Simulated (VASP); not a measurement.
# Infrared lines of K₂Te

K₂Te in the cubic space group Fm3̄m, a = 7.934 Å. The modes were computed with LDA in VASP (10 × 10 × 10 k-points), at the computed lattice constants. Each line is drawn with a width of 4 cm⁻¹, chosen for the plot; the lines are those of transverse modes, and the longitudinal ones of polar modes lie higher.

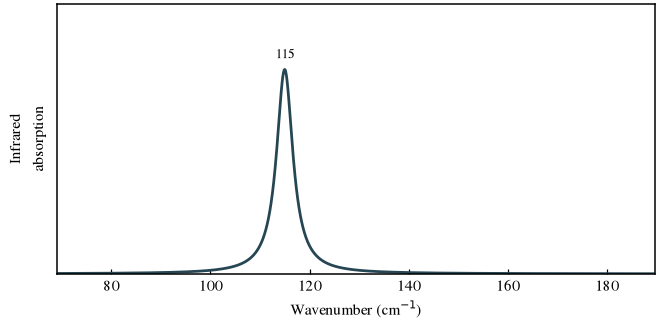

The primitive cell has three atoms, so there are 6 optical modes at the zone centre; they fall on two frequencies. Only the mode at 115.0 cm⁻¹ shows in the infrared spectrum.

```
frequency (cm⁻¹)  modes  infrared (strongest = 100)
           115.0      3                         100
           117.7      3                           0
```

Cost of the run (VASP, DFPT phonons and dielectric response, LDA, K2Te, 3 atoms, k-mesh 10×10×10, cutoff 500 eV): 25 min of wall time on 4 MPI ranks of Intel Xeon Platinum 8259CL at 2.50GHz (Skylake/Cascade Lake), shared host.
